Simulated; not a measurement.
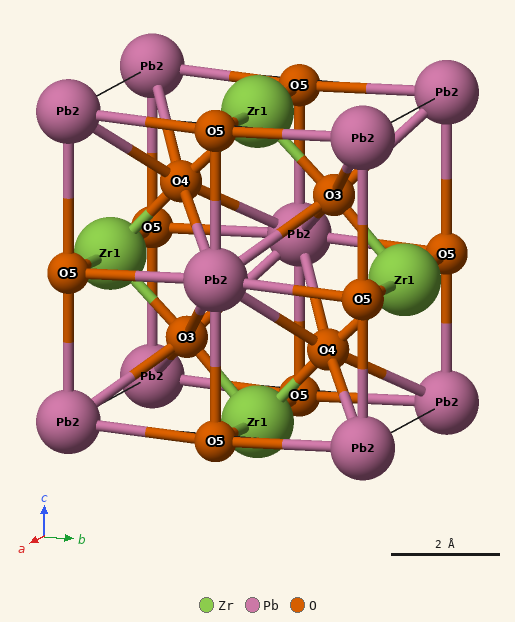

Figure 1. The structure as given in the input (ball-and-stick view of the cell 2 times as large as that of the calculation, set on its symmetry axes, seen slightly off an axis; atoms are numbered from 1 in the order of the input). An atom can appear more than once, as a periodic image.

# Run report: ZrPbO3, single-point calculation

The run: single-point calculation of ZrPbO3 (5 atoms in the cell). Method and program: DFT PBEsol, scalar-relativistic, plane waves, PAW, no spin polarisation.

The structure derives from an entry of the Crystallography Open Database. Figures and captions count atoms from 1; the log counts them from 0 in places.

**The input**
```yaml
crystal:
  lattice:
    - [4.1340001323, 0.0, 0.0]
    - [0.0, 2.9450000942, 2.9485000943]
    - [0.0, -2.9450000942, 2.9485000943]
  atoms:
    - { symbol: Zr, position: [0.5, 0.469, 0.469] }
    - { symbol: Pb, position: [0.0, 0.0, 0.0] }
    - { symbol: O, position: [0.5, 0.482, 0.962] }
    - { symbol: O, position: [0.5, 0.962, 0.482] }
    - { symbol: O, position: [0.0, 0.48, 0.48] }
basis:
  ecutwfc: 420
kpoints:
  mp_grid: { grid: [4, 4, 4] }
hamiltonian:
  xc: pbesol
scf:
  occupations: { method: gaussian, width: 0.1 }
output:
  forces: true
  stress: true
  eigenvalues: true
```

Run on 4 threads of Arm Neoverse V1, 24 GiB of memory available, shared host.

Run as:
```bash
dft run input.yaml --threads 4 --pin off --max-ram 9216MiB --backend cpu --events-out ev --progress --plain --runs-dir out
```

**What the program printed**
```
Engine: dft, aarch64-unknown-linux-gnu
Pseudopotentials: kind: paw
Pseudopotential: Zr, paw, valence charge 12, recommended cutoff 420 eV (normal), Zr.paw
Pseudopotential: Pb, paw, valence charge 14, recommended cutoff 420 eV (normal), Pb.paw
Pseudopotential: O, paw, valence charge 6, recommended cutoff 420 eV (normal), O.paw
Functional definition: PBEsol
  exchange = pbesol_x
  correlation = pbesol_c
Crystal: 5 atoms, lattice volume = 71.794 Å³
Basis set: ecut = 420 eV, 1365 PW (Γ), exchange–correlation on 60×60×60 points (8 copies of the dense FFT grid, shifted against one another)
Bands: 27, of which v1, the nominal top of the filled ones, is band 22 counted from 1 (21 counted from 0)
Symmetry: 4 space group operations
Space group: Amm2 (ITA 38), of the structure as read, at distance tolerance 4.2e-5 Å
k-points: 21 of 64 (time reversal used)
Non-local potential: Zr, projectors of the file, l = 0: 3, l = 1: 2, l = 2: 2, l = 3: 2
Non-local potential: Pb, projectors of the file, l = 0: 2, l = 1: 2, l = 2: 2, l = 3: 2
Non-local potential: O, projectors of the file, l = 0: 2, l = 1: 2, l = 2: 1
PAW form: soft (Blöchl's): semilocal exchange-correlation on the pseudo side does not see the compensation charge
PAW frozen core: Zr, regenerated for the run's functional, and the local potential with it (the file was generated under x = pbe(κ = 0.804, μ = 0.2195149727645171), c = pbe(β = 0.06672455060314922))
PAW frozen core: Pb, regenerated for the run's functional, and the local potential with it (the file was generated under x = pbe(κ = 0.804, μ = 0.2195149727645171), c = pbe(β = 0.06672455060314922))
PAW frozen core: O, regenerated for the run's functional, and the local potential with it (the file was generated under x = pbe(κ = 0.804, μ = 0.2195149727645171), c = pbe(β = 0.06672455060314922))
PAW one-centre angular grid: Zr, 590 points (default); XC on 64 Gauss nodes
PAW one-centre angular grid: Pb, 590 points (default); XC on 64 Gauss nodes
PAW one-centre angular grid: O, 110 points (default); XC on 64 Gauss nodes
Initial density: superposition of atomic densities (neutral atoms: chi_scale 0, normalization atom), corrected by the library's trained network
Initial wavefunctions: pseudopotential atomic-orbital guess
Functional: x = pbesol(κ = 0.804, μ = 0.12345679012345678), c = pbesol(β = 0.046)
SCF iter   1: F=—  HF=-17570.755785 eV  |F-HF|=—  |Δ(HF+E_count)|=         —  Δρ=1.69e-2  dr2=1.84e-1  ethr=1.77e-3  ⟨swp⟩=6.5  Hψ=2690  notcnv=0
preconditioner: auto → Resta (q_TF=auto, 2.515 Å⁻¹)  ε∞=4.3  [insulator: Δε(μ)=2.082 eV  Ē_g=15.583 eV  σ=0.100 eV  W_gap=1.00  n_scr=18 (ndim 8)  ℏωp=28.4 eV  f_vac=0.000  D(μ)=0.00/eV (n_scr^D=0)  ε∞_Penn≈4.3]
SCF iter   2: F=—  HF=-17570.717100 eV  |F-HF|=—  |Δ(HF+E_count)|=   3.87e-2  Δρ=4.20e-3  dr2=1.44e-2  ethr=4.17e-4  ⟨swp⟩=2.3  Hψ=899  notcnv=0  defer=16
SCF iter   3: F=—  HF=-17570.714017 eV  |F-HF|=—  |Δ(HF+E_count)|=   3.08e-3  Δρ=1.01e-3  dr2=5.70e-4  ethr=3.27e-5  ⟨swp⟩=2.0  Hψ=723  notcnv=0
automatic band count: iteration 3 solves 26 bands in place of 27: the levels show a gap, and the empty bands left out lie too high to hold charge; the band table lists the bands solved (type scf.n_extra_bands for more)
SCF iter   4: F=—  HF=-17570.713923 eV  |F-HF|=—  |Δ(HF+E_count)|=   9.43e-5  Δρ=1.19e-4  dr2=5.83e-6  ethr=1.30e-6  ⟨swp⟩=2.0  Hψ=762  notcnv=0
SCF iter   5: F=—  HF=-17570.713987 eV  |F-HF|=—  |Δ(HF+E_count)|=   6.45e-5  Δρ=2.21e-5  dr2=3.44e-7  ethr=1.32e-8  ⟨swp⟩=2.0  Hψ=998  notcnv=0
SCF iter   6: F=-17570.713987 eV  HF=-17570.713987 eV  |F-HF|=1.28e-8  |Δ(HF+E_count)|=   1.26e-8  Δρ=5.87e-6  dr2=2.02e-8  ethr=2.27e-10  ⟨swp⟩=6.3  Hψ=2194  notcnv=0
SCF 1 converged in 6 iterations: F = -17570.713987 eV  dr2 = 2.02e-8
  greatest PAW one-centre occupation: 0.996 electrons in one spin orbital (limit 2), on the Zr atom at site 0 (counted from 0), in its partial waves of l = 0
SCF converged after 6 iterations
Free energy (F): -17570.713987 eV
Harris-Foulkes:  -17570.713987 eV  (|F-HF|=1.28e-8)
Internal energy: -17570.713987 eV  (E = F + TS)
E sigma→0 (E₀):  -17570.713987 eV
Fermi energy:    10.613455 eV
--- Per-component energies (eV) ---
  E_band       = -127.905560
  E_kinetic    = 1144.629212
  E_local      = -2510.244943  (includes V_loc(G=0)·N_el)
  E_nonlocal   = 573.869857
  E_hartree    = 892.555399
  E_xc         = -600.359864
  E_vxc        = -606.245293  (∫ρ·V_xc dr)
  E_paw        = -13607.142696  (= ΣΔE_a)
  E_vpaw       = -515.033397  (= ΣTr[D̂ρ^β])
  E_aug_tail   = 0.007415  (compensation charges beyond the density's cutoff)
  E_ewald      = -3464.362068
  E_core_change = 0.333701  (= ΣΔE_core)
  E_smearing   = -0.000000  (= −TS)
  E_closure    = -0.000000  (closes the sum)
  Σ components = -17570.713987   (vs F -17570.713987, Δ=0.00e0)
--- Forces (eV/Å), atoms counted from 1 ---
  atom   1  Zr    -0.00000000     0.00000000     0.05461992
  atom   2  Pb     0.00000000    -0.00000000    -0.16153270
  atom   3  O      0.00000000    -0.87827498     0.32121103
  atom   4  O     -0.00000000     0.87827498     0.32121103
  atom   5  O     -0.00000000     0.00000000    -0.53552370
  max |Σ_I F_I| component: 1.44e-5 eV/Å
--- Stress (GPa, compression-positive) ---
       -0.143711       0.000000       0.000000
        0.000000      -2.402704      -0.000000
        0.000000      -0.000000      -1.785777
  P = ⅓ Tr σ = -1.4441 GPa (-14.441 kbar)
--- Band table (eV; the first three rows and the last of 21) ---
  k-point 0: bands = ["-37.3593", "-15.6004", "-15.5918", "-15.5814", "-7.2475", "-6.8564", "-6.8199", "-6.2046", "-6.2034", "-6.2002", "-6.0385", "-6.0236", "3.2106", "6.9175", "6.9222", "6.9592", "8.4196", "8.4439", "8.4686", "9.0261", "9.0500", "9.0559", "13.0371", "13.0410", "13.1101", "15.7927"]
  k-point 1: bands = ["-37.3576", "-15.7276", "-15.5971", "-15.5830", "-7.0781", "-6.7673", "-6.5219", "-6.2143", "-6.2121", "-6.2011", "-6.1144", "-5.9049", "2.7788", "6.7129", "6.9904", "7.0079", "8.0710", "8.1288", "8.3115", "8.4432", "8.9916", "9.0125", "13.1088", "13.5262", "14.0191", "14.1017"]
  k-point 2: bands = ["-37.3558", "-15.8597", "-15.5938", "-15.5797", "-6.9765", "-6.6597", "-6.3146", "-6.2455", "-6.2210", "-6.2013", "-6.2004", "-5.5655", "2.4328", "5.6260", "6.9102", "6.9547", "7.8482", "7.9227", "8.1957", "9.0030", "9.0272", "9.4153", "11.7976", "13.1555", "14.4804", "14.4875"]
  k-point 20: bands = ["-37.3486", "-15.8808", "-15.8459", "-15.8350", "-6.4424", "-6.4350", "-6.4328", "-6.1726", "-6.1712", "-5.3556", "-5.3412", "-5.3352", "3.3949", "4.8827", "4.9154", "4.9933", "5.5370", "5.6166", "5.9236", "9.4380", "9.4458", "9.4462", "15.0157", "15.0440", "15.0886", "16.5342"]
```

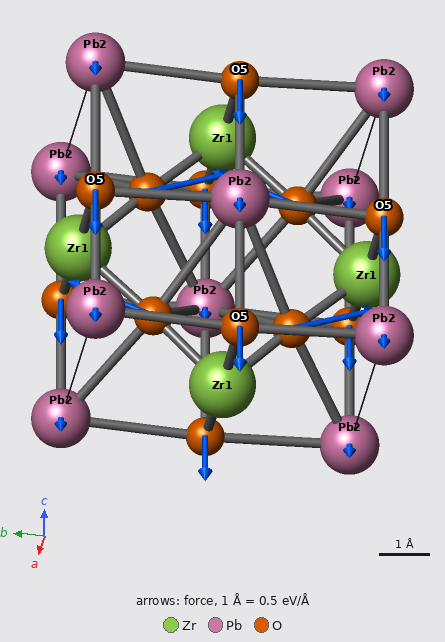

Figure 2. Forces on the atoms as blue arrows (ball-and-stick view of the cell 2 times as large as that of the calculation, set on its symmetry axes, seen at an oblique angle; atoms are numbered from 1 in the order of the input); the smallest are left out. The largest act on O3, O4 (0.94 eV/Å); O5 (0.54 eV/Å). The geometry is not a stationary point of this energy.

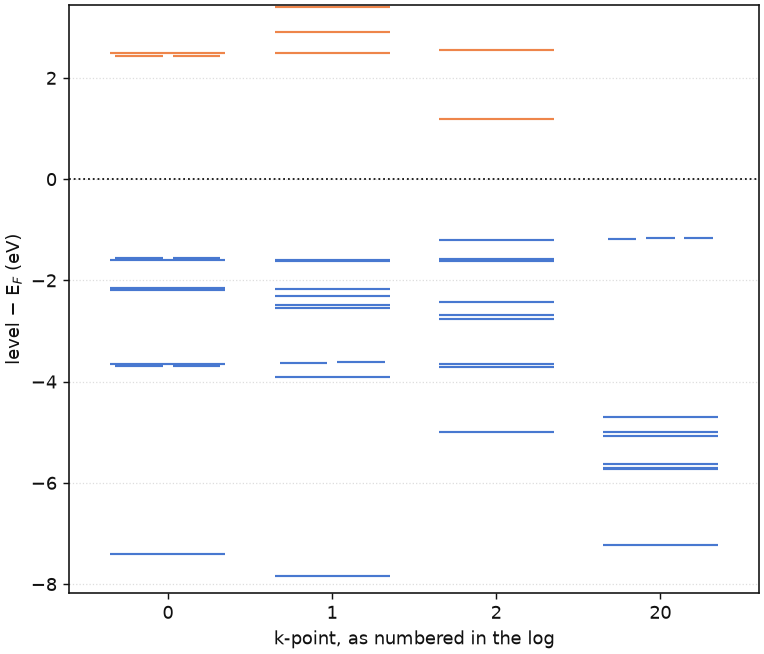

Figure 3. Kohn–Sham levels near the Fermi level (dotted) at the few k-points that the log prints; levels within 0.02 eV of each other stand side by side. Among these points the highest filled and lowest empty levels are 2.35 eV apart; the gap on the full mesh, 2.29 eV, has an edge at a point that isn't printed.

**Key numbers**

| quantity | value |
| --- | --- |
| outcome | converged |
| space group (tolerance 0.01 Å) | Amm2 (38) |
| electrons treated | 44 |
| free energy | −17570.7140 eV |
| Fermi energy | 10.613 eV |
| gap on the k-point mesh | 2.29 eV |
| pressure | −1.44 GPa |
| largest force (length of the vector) | 0.935 eV/Å |
| wall time | 1.2 s (CPU time 4 s) |
| peak memory | 0.35 GiB |

**Notes**

Spin–orbit coupling is left out, which matters for Pb.
